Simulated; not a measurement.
Li2HfF6 (P-31m): how ε∞ follows the gap

The empty bands of Li2HfF6 (P-31m) are shifted up rigidly by Δ, and ε∞ along x is computed for each shift. x, y and z are the Cartesian axes of the input cell.

Cell: a, b, c = 4.975, 4.975, 4.645 Å (primitive vectors), 9 atoms.

Method: r2SCAN, independent particles, k-mesh 6×6×5 with interpolation inside its cells, Gaussian parameter 0.1 eV.

Launch of the response step: `dft run input.yaml --threads 4 --pin off --max-ram 8192MiB --backend cpu --events-out ev --progress --plain --runs-dir out`. The series took 14.4 min in all, on 4 threads of AMD EPYC (Zen 3), on a shared host.

```
Δ (eV)  ε∞ along x
  0.00       2.329
  0.40       2.295
  0.80       2.262
  1.20       2.232
  1.60       2.203
  2.00           ?
```

With one effective transition at E₀ and fixed dipole strength, ε∞ − 1 = A/(E₀ + Δ), so 1/(ε∞ − 1) is linear in Δ.

Working, on the rows shown:

| x = Δ (eV) | y = 1/(ε∞ − 1) |
| --- | --- |
| 0 | 0.752445 |
| 0.4 | 0.772201 |
| 0.8 | 0.792393 |
| 1.2 | 0.811688 |
| 1.6 | 0.831255 |

Means: x̄ = 0.8, ȳ = 0.792. Σ(x − x̄)(y − ȳ) = 0.07884, Σ(x − x̄)² = 1.6. Slope = 0.07884 / 1.6 = 0.04928; intercept = ȳ − slope · x̄ = 0.75258. Turned back into ε∞ along x, the line misses the rows shown by at most 0.00063.

**Question.** Fill in the last column of the withheld row.

**Answer.** At x = 2 the line gives y = 0.85113, that is 2.175. The run gave 2.175, so the extrapolation holds to the digits printed.

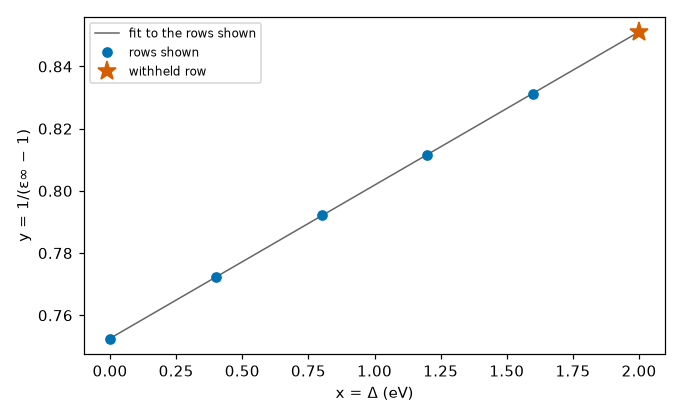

Refitted with all rows, the slope is 0.04925 and the intercept 0.75259. These give E₀ = intercept/slope = 15.3 eV, far above the least direct gap of 8.38 eV: most of the screening comes from transitions well over the edge. Over the first step ε∞ falls by 4 % per eV. Excitons are left out and so are local fields; r2SCAN gaps are as a rule too small. Spin-orbit coupling is left out.

[Logs are printed without paths, hosts, clocks, repeated set-up lines and the standing remarks that a program may print on its own settings, such as how far it seeks lower states.]
